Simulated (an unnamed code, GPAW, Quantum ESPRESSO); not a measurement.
# Angle-resolved view of monolayer T-VS2, part 4 of 6

Wanted: the bands by layer, the work function or ionisation potential, and valence spectra of monolayer T-VS2.

unnamed code, Quantum ESPRESSO 7.5 and GPAW 26.7.0; DFT, PBEsol, plane-wave PAW, default files, scalar-relativistic (the session's first sound run).

So far, work function, upper face (eV): step 3 (relaxing the atoms, PBEsol) 5.62; step 4 (bands by layer, PBEsol) 5.62; step 6 (Quantum ESPRESSO: planar potential) 5.61.

## Step 7: Projected DOS and spectra

Level of this step: DFT, PBEsol, plane waves, ultrasoft GBRV pseudopotentials, scalar-relativistic (Quantum ESPRESSO).

projwfc.x splits the states by atom and shell, which the spectra need, since each shell has its own cross section.

The input, projwfc.in:

```
&projwfc
  prefix = 'pes'
  outdir = './tmp'
  filpdos = 'pes'
  ngauss = 0
  degauss = 0.01102
  DeltaE = 0.05
  Emin = -31.01
  Emax = 10.99
/
```

Run with:

```sh
$ OMP_NUM_THREADS=1 mpirun -n 4 projwfc.x -in projwfc.in > projwfc.out
```

The program printed:

```text
[banner, memory and clock lines left out]
Program PROJWFC v.7.5 starts

          URL

     ./tmp/pes.save/

     IMPORTANT: XC functional enforced from input :
     Exchange-correlation= PBESOL
                           (   1   4  10   8   0   0   0)
     Any further DFT definition will be discarded
     Please, verify this is what you really want

     negative rho (up, down):  8.894E-04 1.543E-03

     Gaussian broadening (read from input): ngauss,degauss=   0    0.011020

     Calling projwave ....
     one sub-group per band group will be used

     linear algebra parallelized on   4 procs

  Problem Sizes
  natomwfc =           18
  nx       =            9
  nbnd     =           21
  nkstot   =          148
  npwx     =         1268
  nkb      =           54

     Atomic states used for projection
     (read from pseudopotential files):

     state #   1: atom   1 (S  ), wfc  1 (l=0 m= 1)
     state #   2: atom   1 (S  ), wfc  2 (l=1 m= 1)
     state #   3: atom   1 (S  ), wfc  2 (l=1 m= 2)
     state #   4: atom   1 (S  ), wfc  2 (l=1 m= 3)
     state #   5: atom   2 (V  ), wfc  1 (l=0 m= 1)
     state #   6: atom   2 (V  ), wfc  2 (l=1 m= 1)
     state #   7: atom   2 (V  ), wfc  2 (l=1 m= 2)
     state #   8: atom   2 (V  ), wfc  2 (l=1 m= 3)
     state #   9: atom   2 (V  ), wfc  3 (l=0 m= 1)
     state #  10: atom   2 (V  ), wfc  4 (l=2 m= 1)
     state #  11: atom   2 (V  ), wfc  4 (l=2 m= 2)
     state #  12: atom   2 (V  ), wfc  4 (l=2 m= 3)
     state #  13: atom   2 (V  ), wfc  4 (l=2 m= 4)
     state #  14: atom   2 (V  ), wfc  4 (l=2 m= 5)
     state #  15: atom   3 (S  ), wfc  1 (l=0 m= 1)
     state #  16: atom   3 (S  ), wfc  2 (l=1 m= 1)
     state #  17: atom   3 (S  ), wfc  2 (l=1 m= 2)
     state #  18: atom   3 (S  ), wfc  2 (l=1 m= 3)

 k =   0.0000000000  0.0000000000  0.0000000000
==== e(   1) =   -65.91402 eV ====
     psi = 0.976*[#   5]+0.007*[#   2]+0.007*[#  16]+0.007*[#   9]+0.001*[#   1]
          +0.001*[#  15]
    |psi|^2 = 1.000
==== e(   2) =   -39.85521 eV ====
     psi = 0.961*[#   7]+0.037*[#   8]
    |psi|^2 = 1.000
==== e(   3) =   -39.85519 eV ====
     psi = 0.961*[#   8]+0.037*[#   7]
    |psi|^2 = 1.000
==== e(   4) =   -39.79013 eV ====
     psi = 0.992*[#   6]+0.003*[#   1]+0.003*[#  15]+0.001*[#   2]+0.001*[#  16]

    |psi|^2 = 1.000
==== e(   5) =   -15.25179 eV ====
     psi = 0.418*[#   9]+0.277*[#   1]+0.277*[#  15]+0.012*[#   5]+0.008*[#   2]
          +0.008*[#  16]
    |psi|^2 = 0.999
==== e(   6) =   -13.88843 eV ====
     psi = 0.493*[#   1]+0.493*[#  15]+0.006*[#   6]+0.001*[#   2]+0.001*[#  16]

    |psi|^2 = 0.995
==== e(   7) =    -6.30278 eV ====
     psi = 0.325*[#   2]+0.325*[#  16]+0.231*[#  10]+0.039*[#   1]+0.039*[#  15]
          +0.020*[#   9]+0.011*[#   5]
    |psi|^2 = 0.990
==== e(   8) =    -4.15775 eV ====
     psi = 0.411*[#  14]+0.181*[#   3]+0.181*[#  17]+0.136*[#  11]+0.037*[#  13]
          +0.016*[#   4]+0.016*[#  18]+0.012*[#  12]
    |psi|^2 = 0.990
==== e(   9) =    -4.15768 eV ====
     psi = 0.411*[#  13]+0.181*[#   4]+0.181*[#  18]+0.136*[#  12]+0.037*[#  14]
          +0.016*[#   3]+0.016*[#  17]+0.012*[#  11]
    |psi|^2 = 0.990
==== e(  10) =    -2.79553 eV ====
     psi = 0.496*[#   2]+0.496*[#  16]+0.002*[#   6]+0.001*[#   1]+0.001*[#  15]

    |psi|^2 = 0.997
==== e(  11) =    -1.52204 eV ====
     psi = 0.612*[#  11]+0.275*[#  14]+0.062*[#  12]+0.028*[#  13]+0.003*[#   3]
          +0.003*[#  17]
    |psi|^2 = 0.984
==== e(  12) =    -1.52199 eV ====
     psi = 0.612*[#  12]+0.275*[#  13]+0.062*[#  11]+0.028*[#  14]+0.003*[#   4]
          +0.003*[#  18]
    |psi|^2 = 0.984
==== e(  13) =    -0.88897 eV ====
     psi = 0.736*[#  10]+0.111*[#   2]+0.111*[#  16]+0.007*[#   1]+0.007*[#  15]
          +0.003*[#   9]+0.001*[#   5]
    |psi|^2 = 0.976
==== e(  14) =    -0.79612 eV ====
     psi = 0.423*[#   3]+0.423*[#  17]+0.072*[#   4]+0.072*[#  18]+0.002*[#   7]

    |psi|^2 = 0.991
==== e(  15) =    -0.79608 eV ====
     psi = 0.423*[#   4]+0.423*[#  18]+0.072*[#   3]+0.072*[#  17]+0.002*[#   8]

    |psi|^2 = 0.991
==== e(  16) =     2.26520 eV ====
     psi = 0.289*[#   4]+0.289*[#  18]+0.228*[#  13]+0.152*[#  12]+0.010*[#   3]
          +0.010*[#  17]+0.008*[#  14]+0.005*[#  11]
    |psi|^2 = 0.990
[...]
psi = 0.289*[#   3]+0.289*[#  17]+0.228*[#  14]+0.152*[#  11]+0.010*[#   4]
          +0.010*[#  18]+0.008*[#  13]+0.005*[#  12]
[...]
psi = 0.076*[#   9]+0.024*[#   1]+0.024*[#  15]+0.008*[#  10]+0.006*[#   2]
          +0.006*[#  16]
[...]
+0.005*[#  10]
[...]
psi = 0.001*[#   1]+0.001*[#  15]
[...]
k =   0.0000000000  0.0962242541  0.0000000000
[...]
+0.001*[#  15]
[...]
psi = 0.997*[#   8]
[...]
psi = 0.998*[#   7]+0.001*[#   3]+0.001*[#  17]
[...]
psi = 0.991*[#   6]+0.003*[#   1]+0.003*[#  15]
[...]
+0.008*[#  16]+0.002*[#   4]+0.002*[#  18]
[...]
+0.003*[#  18]+0.002*[#  13]+0.001*[#   2]+0.001*[#  16]
[...]
+0.021*[#   9]+0.010*[#   5]
[...]
+0.051*[#  16]
[...]
psi = 0.420*[#  14]+0.202*[#   3]+0.202*[#  17]+0.164*[#  11]
[...]
+0.003*[#   6]
[...]
+0.008*[#   1]+0.008*[#  15]+0.007*[#   2]+0.007*[#  16]+0.004*[#   9]

[...]
psi = 0.495*[#  11]+0.230*[#  14]+0.130*[#   3]+0.130*[#  17]
[...]
+0.049*[#   2]+0.049*[#  16]+0.012*[#   1]+0.012*[#  15]+0.007*[#   9]
          +0.001*[#   5]
[...]
+0.060*[#  16]+0.051*[#  13]+0.001*[#   9]
[...]
+0.008*[#  15]+0.002*[#   2]+0.002*[#  16]
[...]
psi = 0.292*[#   3]+0.292*[#  17]+0.223*[#  14]+0.178*[#  11]
[...]
+0.005*[#  16]+0.002*[#   4]+0.002*[#  18]
[...]
psi = 0.001*[#  13]
[...]
+0.006*[#  10]+0.002*[#   4]+0.002*[#  18]
[...]
psi = 0.005*[#   4]+0.005*[#  18]+0.001*[#  12]
[...]
k =   0.0000000000  0.1924485082  0.0000000000
[...]
+0.002*[#  18]+0.001*[#   1]+0.001*[#  15]
[...]
psi = 0.994*[#   8]+0.002*[#   9]
[...]
psi = 0.997*[#   7]+0.001*[#   3]+0.001*[#  17]
[...]
+0.008*[#  16]+0.007*[#   4]+0.007*[#  18]+0.002*[#   8]
[...]
psi = 0.991*[#   6]+0.003*[#   1]+0.003*[#  15]
[...]
+0.021*[#   9]+0.010*[#   5]
[...]
+0.013*[#  13]+0.008*[#   4]+0.008*[#  18]+0.003*[#   6]
[...]
+0.008*[#  15]+0.007*[#   2]+0.007*[#  16]+0.004*[#   9]
[...]
+0.084*[#  13]+0.036*[#  11]+0.028*[#  14]+0.001*[#   8]
[...]
+0.013*[#  13]+0.001*[#   9]
[...]
+0.002*[#   2]+0.002*[#  16]
[...]
k =   0.0833333333  0.0481121985  0.0000000000
[...]
psi = 0.749*[#   7]+0.248*[#   8]
[...]
psi = 0.749*[#   8]+0.248*[#   7]
[...]
psi = 0.991*[#   6]+0.003*[#   1]+0.003*[#  15]
[...]
k =   0.0833333333  0.1443364526  0.0000000000
[...]
psi = 0.745*[#   8]+0.249*[#   7]+0.002*[#   9]
[...]
psi = 0.747*[#   7]+0.250*[#   8]
[...]
psi = 0.003*[#  13]
[...]
k =   0.0833333333  0.2405607067  0.0000000000
[...]
psi = 0.006*[#  13]
[...]
k =   0.0833333333  0.3367849608  0.0000000000
[...]
k =   0.0833333333  0.4330092149  0.0000000000
[...]
k =   0.0833333333 -0.6254575800  0.0000000000
[...]
k =   0.0833333333 -0.5292333260  0.0000000000
[...]
k =   0.0833333333 -0.4330090719  0.0000000000
[...]
psi = 0.006*[#  13]
[...]
psi = 0.748*[#   7]+0.250*[#   8]
[...]
psi = 0.003*[#  13]
[...]
psi = 0.003*[#   4]+0.003*[#  18]+0.001*[#   3]+0.001*[#  17]
[...]
k =   0.1666666667 -0.0962241111  0.0000000000
[...]
psi = 0.746*[#   7]+0.248*[#   8]+0.002*[#   9]
[...]
psi = 0.748*[#   8]+0.249*[#   7]+0.001*[#   4]+0.001*[#  18]
[...]
psi = 0.003*[#  14]+0.001*[#  13]
[...]
psi = 0.002*[#   3]+0.002*[#  14]+0.002*[#  17]
[...]
k =   0.1666666667  0.0000001430  0.0000000000
[...]
psi = 0.995*[#   7]+0.002*[#   9]
[...]
psi = 0.997*[#   8]
[...]
psi = 0.003*[#  14]
[...]
psi = 0.004*[#   3]+0.004*[#  17]
[...]
k =   0.1666666667  0.0962243971  0.0000000000
[...]
psi = 0.745*[#   7]+0.248*[#   8]+0.002*[#   9]
[...]
psi = 0.748*[#   8]+0.249*[#   7]+0.001*[#   4]+0.001*[#  18]
[...]
psi = 0.003*[#  14]+0.001*[#  13]
[...]
psi = 0.002*[#   3]+0.002*[#  14]+0.002*[#  17]
[...]
k =   0.1666666667  0.1924486512  0.0000000000
[...]
psi = 0.542*[#   7]+0.454*[#   8]+0.001*[#   4]+0.001*[#  18]
[...]
psi = 0.283*[#  11]+0.170*[#  14]+0.148*[#   3]+0.148*[#  17]+0.059*[#  1
[... cut ...]
[...]
k =   0.4166666667 -0.2405602777  0.0000000000
[...]
psi = 0.747*[#   8]+0.248*[#   7]+0.002*[#   4]+0.002*[#  18]
[...]
psi = 0.991*[#   6]+0.003*[#   3]+0.003*[#  17]
[...]
+0.065*[#  17]+0.036*[#  13]+0.012*[#  14]
[...]
+0.016*[#  11]+0.006*[#   3]+0.006*[#  17]
[...]
+0.060*[#  17]+0.018*[#  13]+0.006*[#  14]
[...]
+0.004*[#  14]+0.003*[#  11]+0.001*[#  13]
[...]
k =   0.4166666667 -0.1443360237  0.0000000000
[...]
+0.002*[#  16]+0.001*[#   4]+0.001*[#  18]
[...]
psi = 0.828*[#   8]+0.167*[#   7]+0.002*[#   4]+0.002*[#  18]
[...]
psi = 0.991*[#   6]+0.003*[#   3]+0.003*[#  17]
[...]
+0.001*[#   9]+0.001*[#  13]
[...]
+0.001*[#  10]
[...]
+0.014*[#  17]+0.005*[#   1]+0.005*[#  15]+0.004*[#   9]
[...]
+0.001*[#  10]
[...]
+0.017*[#  11]+0.013*[#  12]+0.001*[#   1]+0.001*[#  15]
[...]
+0.008*[#   1]+0.008*[#  15]+0.001*[#   9]
[...]
+0.002*[#   3]+0.002*[#   9]+0.002*[#  17]+0.002*[#  12]
[...]
+0.001*[#  10]+0.001*[#   1]+0.001*[#  14]+0.001*[#  15]
[...]
+0.002*[#   3]+0.002*[#  17]+0.001*[#  10]
[...]
k =   0.4166666667 -0.0481117696  0.0000000000
[...]
+0.002*[#  16]
[...]
+0.001*[#   1]+0.001*[#  15]+0.001*[#   4]+0.001*[#  18]
[...]
psi = 0.960*[#   8]+0.033*[#   7]+0.001*[#   4]+0.001*[#  18]
[...]
psi = 0.991*[#   6]+0.003*[#   3]+0.003*[#  17]
[...]
+0.002*[#   5]+0.001*[#  11]
[...]
+0.006*[#  17]+0.002*[#   6]
[...]
+0.002*[#  10]+0.001*[#   6]
[...]
+0.013*[#  18]+0.005*[#  11]+0.003*[#   5]+0.003*[#  10]
[...]
+0.004*[#   6]+0.002*[#  13]+0.002*[#  11]
[...]
+0.027*[#  14]+0.026*[#  11]+0.017*[#   4]+0.017*[#  18]+0.004*[#   3]
          +0.004*[#  17]+0.003*[#   9]+0.001*[#   1]+0.001*[#  15]
[...]
+0.038*[#   2]+0.038*[#  16]+0.030*[#   3]+0.030*[#  17]+0.003*[#  12]
          +0.003*[#  10]
[...]
+0.017*[#   9]+0.013*[#   2]+0.013*[#  16]+0.012*[#   3]+0.012*[#  17]
          +0.009*[#  12]+0.003*[#  11]
[...]
+0.038*[#  13]+0.020*[#   2]+0.020*[#  16]+0.019*[#  10]+0.009*[#   1]
          +0.009*[#  15]+0.003*[#  14]
[...]
psi = 0.446*[#  11]+0.123*[#  14]+0.094*[#   2]+0.094*[#  16]+0.077*[#   4]
          +0.077*[#  18]+0.030*[#   1]+0.030*[#  15]+0.001*[#  10]+0.001*[#   3]
          +0.001*[#  17]
[...]
psi = 0.011*[#  14]+0.003*[#   4]+0.003*[#  18]+0.002*[#   9]+0.002*[#   3]
          +0.002*[#  12]+0.002*[#  17]
[...]
psi = 0.005*[#   9]+0.003*[#  14]+0.002*[#  12]+0.001*[#  10]+0.001*[#   4]
          +0.001*[#  18]
    |psi|^2 = 0.016
==== e(  20) =     7.11234 eV ====
     psi = 0.089*[#   9]+0.010*[#   3]+0.010*[#  17]+0.007*[#   4]+0.007*[#  18]
          +0.006*[#   2]+0.006*[#  16]+0.005*[#   1]+0.005*[#  15]+0.004*[#  12]
          +0.002*[#   5]
    |psi|^2 = 0.151
==== e(  21) =     7.37162 eV ====
     psi = 0.226*[#   9]+0.019*[#   3]+0.019*[#  17]+0.016*[#   2]+0.016*[#  16]
          +0.012*[#   1]+0.012*[#  15]+0.004*[#   5]+0.004*[#  10]+0.001*[#  14]

    |psi|^2 = 0.332

 k =   0.4166666667  0.0481124845  0.0000000000
==== e(   1) =   -65.30401 eV ====
     psi = 0.977*[#   5]+0.006*[#   3]+0.006*[#  17]+0.003*[#   9]+0.002*[#   2]
          +0.002*[#  16]
    |psi|^2 = 1.000
==== e(   2) =   -39.37298 eV ====
     psi = 0.953*[#   7]+0.033*[#   8]+0.003*[#   2]+0.003*[#  16]+0.002*[#   9]
          +0.001*[#   1]+0.001*[#  15]+0.001*[#   4]+0.001*[#  18]
    |psi|^2 = 1.000
==== e(   3) =   -39.31921 eV ====
     psi = 0.960*[#   8]+0.034*[#   7]+0.001*[#   4]+0.001*[#  18]
    |psi|^2 = 1.000
==== e(   4) =   -39.13676 eV ====
     psi = 0.991*[#   6]+0.003*[#   3]+0.003*[#  17]
    |psi|^2 = 1.000
==== e(   5) =   -13.80343 eV ====
     psi = 0.391*[#   1]+0.391*[#  15]+0.143*[#   9]+0.014*[#   3]+0.014*[#  17]
          +0.010*[#  13]+0.009*[#   2]+0.009*[#  16]+0.007*[#  12]+0.006*[#   7]
          +0.002*[#   5]+0.001*[#  11]
    |psi|^2 = 0.999
==== e(   6) =   -13.32939 eV ====
     psi = 0.442*[#   1]+0.442*[#  15]+0.070*[#  11]+0.028*[#  14]+0.006*[#
```

Numbers from this step:

* share of occupied states in no projected shell: 0.0108 of the occupied states in the window
* DOS at the Fermi level: 1.973 states/eV/cell

The DOS has structure finer than the step of the table below, so its rows give means over 2 eV, whole bins alone (the curve runs from -16.1 to 6.12 eV). Peaks (eV: height): total -12.3: 5.15, -4.7: 4.84, -3.2: 5.25, 1.0: 4.69; S 3p -4.7: 3.78, -3.2: 3.23, -2.2: 2.21, -1.5: 2.16; V 3d -4.7: 0.762, -3.1: 2.02, 1.0: 3.60, 3.1: 1.91; S 3s -12.3: 4.56; V 4s -14.0: 0.225, -13.6: 0.230, -13.2: 0.213, -12.8: 0.163.

* holds the states left over by the projection beside any projected weight of its own. The DOS by E, zero at the Fermi level; means over each step; values in states/eV/cell:

```csv
E (eV),total,S 3p,V 3d,S 3s,V 4s,V 4p*
-14,0.403,0.0144,0.00205,0.266,0.120,0.00146
-12,1.60,0.0324,0.106,1.40,0.0469,0.00681
-10,0,0,0,0,0,0
-8,0,0,0,0,0,0
-6,0.539,0.372,0.101,0.0144,0.0436,0.00714
-4,2.97,2.03,0.765,0.0728,0.0488,0.0501
-2,2.38,1.77,0.507,0.0499,0.0122,0.0388
0,2.19,0.536,1.60,0.0125,0.0130,0.0323
2,2.01,0.582,1.32,0.0335,0.0103,0.0584
4,0.922,0.370,0.478,0.0331,0.00576,0.0349
```

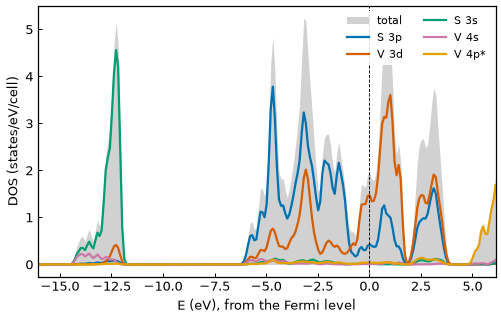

DOS against E.

(Part 4 of 6 ends here.)

[Logs are printed without paths, hosts, clocks, repeated set-up lines and the standing remarks that a program may print on its own settings, such as how far it seeks lower states.]

[Hosts, paths, dates, database ids (printed as entryN), source tags and the programs' standing remarks are cut or masked in the printed files.]

[Maps of the electrostatic potential energy from the unnamed code leave out the sawtooth potential of an applied field or a dipole correction, so their vacuum need not be flat; work functions include it.]
